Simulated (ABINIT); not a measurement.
**Geometry relaxation, with input and output: LaAg (part 1 of 2)**

The run: geometry relaxation of LaAg (Pm-3m, 2 atoms in the cell). Method and program: Kohn-Sham DFT of a periodic cell, WC, JTH PAW PBE v2.0, no spin polarisation (ABINIT 10.8.3).

The structure derives from an entry of the Crystallography Open Database.

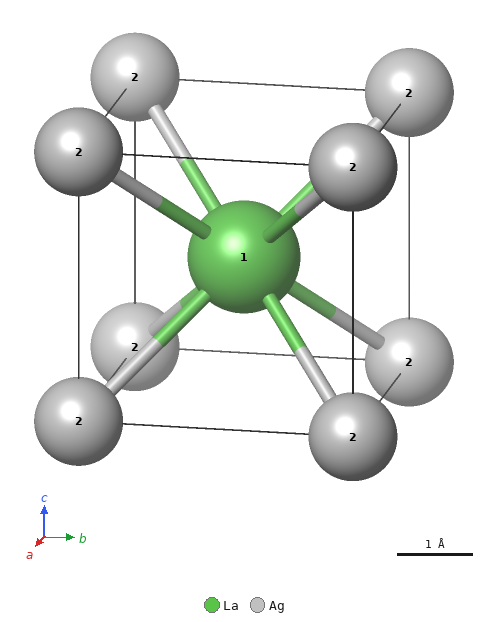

**Figure 1.** The input geometry (ball-and-stick view of the cell of the calculation, seen slightly off an axis; atoms are numbered from 1 in the order of the input). Near neighbours in the crystal (not all of them lie inside the picture): La has 8 Ag at 3.26 Å; Ag has 8 La at 3.26 Å.

Input file:
```
# Pseudopotentials
pp_dirpath "./"
pseudos "La.GGA_PBE-JTH.xml, Ag.GGA_PBE-JTH.xml"

# Structure
acell 3*1.0 Angstrom
rprim
     3.7600000000     0.0000000000     0.0000000000
     0.0000000000     3.7600000000     0.0000000000
     0.0000000000     0.0000000000     3.7600000000
ntypat 2
znucl 57 47
natom 2
typat 1 2
chkprim 0
chksymtnons 0
tolsym 1.0e-6
xred
            1/2            1/2            1/2
            0.0            0.0            0.0

# Plane-wave basis
ecut 20.0
pawecutdg 40.0
pawxcdev 0
ecutsm 0.5

# k points
kptopt 1
ngkpt 5 5 5
nshiftk 1
shiftk 0.0 0.0 0.0

# Exchange and correlation
ixc 23

# Bands and occupations
nband 18
occopt 3
tsmear 0.05 eV

# SCF cycle
nstep 80
tolvrs 1.0e-10

# Output
iomode 3
prteig 0
prtebands 0
prtwf 0
prtden 0

# Relaxation
ionmov 2
optcell 2
ntime 50
tolmxf 2.0e-5
dilatmx 1.08
```

Run on 1 thread of Arm Neoverse V1, 24 GiB of memory available, shared host.

Run as:
```bash
abinit run.abi > log 2>&1
```

Log:
```
.Version 10.8.3 of ABINIT
 Symmetries : space group Pm -3 m (#221); Bravais cP (primitive cubic)
================================================================================
 Values of the parameters that define the memory need of the present run
     intxc =       0    ionmov =       2      iscf =      17    lmnmax =      32
     lnmax =       8     mgfft =      32  mpssoang =       4    mqgrid =    3001
     natom =       2  nloc_mem =       2    nspden =       1   nspinor =       1
    nsppol =       1      nsym =      48    n1xccc =       1    ntypat =       2
    occopt =       3   xclevel =       2
       mpw =        1947          nfft =       32768          nkpt =          10
 PAW method is used; the additional fine FFT grid is defined by:
   mgfftf=        45    nfftf =     91125
================================================================================
================================================================================

--------------------------------------------------------------------------------
------------- Echo of variables that govern the present computation ------------
--------------------------------------------------------------------------------
 -outvars: echo values of preprocessed input variables --------
            acell      1.8897261259E+00  1.8897261259E+00  1.8897261259E+00 Bohr
              amu      1.38905500E+02  1.07868200E+02
          chkprim           0
      chksymtnons           0
          dilatmx      1.08000000E+00
             ecut      2.00000000E+01 Hartree
           ecutsm      5.00000000E-01 Hartree
           ionmov           2
              ixc          23
         kptrlatt        5    0    0      0    5    0      0    0    5
          kptrlen      3.55268512E+01
            natom           2
            nband          18
            ngfft          32      32      32
          ngfftdg          45      45      45
             nkpt          10
            nstep          80
             nsym          48
            ntime          50
           ntypat           2
           occopt           3
          optcell           2
        pawecutdg      4.00000000E+01 Hartree
         pawxcdev           0
           prtden           0
        prtebands           0
           prteig           0
            prtwf           0
            rprim      3.7600000000E+00  0.0000000000E+00  0.0000000000E+00
                       0.0000000000E+00  3.7600000000E+00  0.0000000000E+00
                       0.0000000000E+00  0.0000000000E+00  3.7600000000E+00
          spgroup         221
           tolmxf      2.00000000E-05
           tolsym      1.00000000E-06
           tolvrs      1.00000000E-10
           tsmear      1.83746611E-03 Hartree
            typat      1  2
           useylm           1
           xangst      1.8800000000E+00  1.8800000000E+00  1.8800000000E+00
                       0.0000000000E+00  0.0000000000E+00  0.0000000000E+00
            xcart      3.5526851167E+00  3.5526851167E+00  3.5526851167E+00
                       0.0000000000E+00  0.0000000000E+00  0.0000000000E+00
             xred      5.0000000000E-01  5.0000000000E-01  5.0000000000E-01
                       0.0000000000E+00  0.0000000000E+00  0.0000000000E+00
            znucl       57.00000   47.00000

================================================================================

 chkinp: Checking input parameters for consistency.

================================================================================
== DATASET  1 ==================================================================

--- !DatasetInfo
iteration_state: {dtset: 1, }
dimensions: {natom: 2, nkpt: 10, mband: 18, nsppol: 1, nspinor: 1, nspden: 1, mpw: 1947, }
cutoff_energies: {ecut:  20.0, pawecutdg:  40.0, }
electrons: {nelect:   2.20000000E+01, charge:   0.00000000E+00, occopt:   3.00000000E+00, tsmear:   1.83746611E-03, }
meta: {optdriver: 0, ionmov: 2, optcell: 2, iscf: 17, paral_kgb: 0, }
...

 Exchange-correlation functional for the present dataset will be:
  GGA: Wu Cohen functional - ixc=23
  Z. Wu and R. E. Cohen, PRB 73, 235116 (2006)

 Real(R)+Recip(G) space primitive vectors, cartesian coordinates (Bohr,Bohr^-1):
 R(1)=  7.1053702  0.0000000  0.0000000  G(1)=  0.1407386  0.0000000  0.0000000
 R(2)=  0.0000000  7.1053702  0.0000000  G(2)=  0.0000000  0.1407386  0.0000000
 R(3)=  0.0000000  0.0000000  7.1053702  G(3)=  0.0000000  0.0000000  0.1407386
 Unit cell volume ucvol=  3.5872375E+02 bohr^3
 Angles (23,13,12)=  9.00000000E+01  9.00000000E+01  9.00000000E+01 degrees

 Coarse grid specifications (used for wave-functions):

 getcut: wavevector=  0.0000  0.0000  0.0000  ngfft=  32  32  32
         ecut(hartree)=     23.328   => boxcut(ratio)=   2.07138

 Fine grid specifications (used for densities):

 getcut: wavevector=  0.0000  0.0000  0.0000  ngfft=  45  45  45
         ecut(hartree)=     46.656   => boxcut(ratio)=   2.01394

--- Pseudopotential description ------------------------------------------------
- pspini: atom type   1  psp file is ./La.GGA_PBE-JTH.xml
 Pseudopotential format is: paw10
 basis_size (lnmax)=  8 (lmn_size= 32), orbitals=   0   0   1   1   2   2   3   3
 Spheres core radius: rc_sph= 2.51647158
 Shapefunction is SIN type: shapef(r)=[sin(pi*r/rshp)/(pi*r/rshp)]**2
 Radius for shape functions =  1.95079210
 Compensation charge density is not taken into account in XC energy/potential

- pspini: atom type   2  psp file is ./Ag.GGA_PBE-JTH.xml
 Pseudopotential format is: paw10
 basis_size (lnmax)=  6 (lmn_size= 18), orbitals=   0   0   1   1   2   2
 Spheres core radius: rc_sph= 2.51516130
 Shapefunction is BESSEL type: shapef(r,l)=aa(1,l)*jl(q(1,l)*r)+aa(2,l)*jl(q(2,l)*r)
 Radius for shape functions =  2.20290272
 Compensation charge density is not taken into account in XC energy/potential

   2.28775196E+03                                ecore*ucvol(ha*bohr**3)
--------------------------------------------------------------------------------

================================================================================

=== [ionmov= 2] Broyden-Fletcher-Goldfarb-Shanno method (forces)
================================================================================

--- Iteration: ( 1/50) Internal Cycle: (1/1)
--------------------------------------------------------------------------------

---SELF-CONSISTENT-FIELD CONVERGENCE--------------------------------------------

--- !BeginCycle
iteration_state: {dtset: 1, itime: 1, icycle: 1, }
solver: {iscf: 17, nstep: 80, nline: 4, wfoptalg: 10, }
tolerances: {tolvrs: 1.00E-10, }
...

     iter   Etot(hartree)      deltaE(h)  residm     nres2
 ETOT  1  -70.210889339101    -7.021E+01 1.497E-01 1.973E+01
 ETOT  2  -70.378980407361    -1.681E-01 8.636E-03 1.188E+01
 ETOT  3  -70.314608793602     6.437E-02 3.516E-03 5.622E-01
 ETOT  4  -70.312444002305     2.165E-03 1.548E-03 4.664E-02
 ETOT  5  -70.312504401040    -6.040E-05 5.821E-04 8.337E-03
 ETOT  6  -70.312481020736     2.338E-05 2.841E-04 1.998E-04
 ETOT  7  -70.312481278323    -2.576E-07 1.576E-04 8.775E-06
 ETOT  8  -70.312481334347    -5.602E-08 9.323E-05 3.988E-06
 ETOT  9  -70.312481315027     1.932E-08 5.899E-05 7.051E-07
 ETOT 10  -70.312481311633     3.394E-09 5.008E-05 4.218E-08
 ETOT 11  -70.312481311647    -1.401E-11 3.296E-05 2.844E-09
 ETOT 12  -70.312481311638     8.953E-12 3.114E-05 1.277E-10
 ETOT 13  -70.312481311639    -6.821E-13 2.090E-05 1.588E-11

 At SCF step   13       nres2   =  1.59E-11 < tolvrs=  1.00E-10 =>converged.

 Cartesian components of stress tensor (hartree/bohr^3)
  sigma(1 1)= -4.76001137E-06  sigma(3 2)=  0.00000000E+00
  sigma(2 2)= -4.76001137E-06  sigma(3 1)=  0.00000000E+00
  sigma(3 3)= -4.76001137E-06  sigma(2 1)=  0.00000000E+00

--- !ResultsGS
iteration_state: {dtset: 1, itime: 1, icycle: 1, }
comment   : Summary of ground state results
lattice_vectors:
- [  7.1053702,   0.0000000,   0.0000000, ]
- [  0.0000000,   7.1053702,   0.0000000, ]
- [  0.0000000,   0.0000000,   7.1053702, ]
lattice_lengths: [   7.10537,    7.10537,    7.10537, ]
lattice_angles: [ 90.000,  90.000,  90.000, ] # degrees, (23, 13, 12)
lattice_volume:   3.5872375E+02
convergence: {deltae: -6.821E-13, res2:  1.588E-11, residm:  2.090E-05, diffor: null, }
etotal    :  -7.03124813E+01
entropy   :   0.00000000E+00
fermie    :   1.57764406E-01
cartesian_stress_tensor: # hartree/bohr^3
- [ -4.76001137E-06,   0.00000000E+00,   0.00000000E+00, ]
- [  0.00000000E+00,  -4.76001137E-06,   0.00000000E+00, ]
- [  0.00000000E+00,   0.00000000E+00,  -4.76001137E-06, ]
pressure_GPa:   1.4004E-01
xred      :
- [  5.0000E-01,   5.0000E-01,   5.0000E-01, La]
- [  0.0000E+00,   0.0000E+00,   0.0000E+00, Ag]
cartesian_forces: # hartree/bohr
- [ -0.00000000E+00,  -0.00000000E+00,  -0.00000000E+00, ]
- [ -0.00000000E+00,  -0.00000000E+00,  -0.00000000E+00, ]
force_length_stats: {min:   0.00000000E+00, max:   0.00000000E+00, mean:   0.00000000E+00, }
...

 Integrated electronic density in atomic spheres:
 ------------------------------------------------
 Atom  Sphere_radius  Integrated_density
    1        2.51647          7.89396405
    2        2.51516          9.82575991

---OUTPUT-----------------------------------------------------------------------

 Cartesian coordinates (xcart) [bohr]
  3.55268511670663E+00  3.55268511670663E+00  3.55268511670663E+00
  0.00000000000000E+00  0.00000000000000E+00  0.00000000000000E+00
 Reduced coordinates (xred)
  5.00000000000000E-01  5.00000000000000E-01  5.00000000000000E-01
  0.00000000000000E+00  0.00000000000000E+00  0.00000000000000E+00
 Cartesian forces (fcart) [Ha/bohr]; max,rms= 0.00000E+00 0.00000E+00 (free atoms)
 -0.00000000000000E+00 -0.00000000000000E+00 -0.00000000000000E+00
 -0.00000000000000E+00 -0.00000000000000E+00 -0.00000000000000E+00
 Gradient of E wrt nuclear positions in reduced coordinates (gred)
  0.00000000000000E+00  0.00000000000000E+00  0.00000000000000E+00
  0.00000000000000E+00  0.00000000000000E+00  0.00000000000000E+00
 Scale of Primitive Cell (acell) [bohr]
  1.88972612590778E+00  1.88972612590778E+00  1.88972612590778E+00
 Real space primitive translations (rprimd) [bohr]
  7.10537023341326E+00  0.00000000000000E+00  0.00000000000000E+00
  0.00000000000000E+00  7.10537023341326E+00  0.00000000000000E+00
  0.00000000000000E+00  0.00000000000000E+00  7.10537023341326E+00
 Unitary Cell Volume (ucvol) [Bohr^3]=  3.58723754833329E+02
 Angles (23,13,12)= [degrees]
  9.00000000000000E+01  9.00000000000000E+01  9.00000000000000E+01
 Lengths [Bohr]
  7.10537023341326E+00  7.10537023341326E+00  7.10537023341326E+00
 Stress tensor in cartesian coordinates (strten) [Ha/bohr^3]
 -4.76001136754181E-06  0.00000000000000E+00  0.00000000000000E+00
  0.00000000000000E+00 -4.76001136754528E-06  0.00000000000000E+00
  0.00000000000000E+00  0.00000000000000E+00 -4.76001136754181E-06
 Total energy (etotal) [Ha]= -7.03124813116387E+01

--- Iteration: ( 2/50) Internal Cycle: (1/1)
--------------------------------------------------------------------------------

---SELF-CONSISTENT-FIELD CONVERGENCE--------------------------------------------

--- !BeginCycle
iteration_state: {dtset: 1, itime: 2, icycle: 1, }
solver: {iscf: 17, nstep: 80, nline: 4, wfoptalg: 10, }
tolerances: {tolvrs: 1.00E-10, }
...

     iter   Etot(hartree)      deltaE(h)  residm     nres2
 ETOT  1  -70.312483163587    -7.031E+01 1.273E-05 3.767E-04
 ETOT  2  -70.312482713200     4.504E-07 7.488E-06 2.071E-04
 ETOT  3  -70.312481971619     7.416E-07 6.234E-06 3.646E-06
 ETOT  4  -70.312481979247    -7.628E-09 5.101E-06 4.205E-07
 ETOT  5  -70.312481978635     6.120E-10 4.239E-06 3.494E-08
 ETOT  6  -70.312481978541     9.356E-11 3.472E-06 6.801E-10
 ETOT  7  -70.312481978546    -4.590E-12 2.869E-06 8.702E-11

 At SCF step    7       nres2   =  8.70E-11 < tolvrs=  1.00E-10 =>converged.
```

Timing: the WC cell relaxation behind this (2 atoms in its input) needed 34 s of wall time on one thread of Arm Neoverse V1. The machine was shared with other jobs.
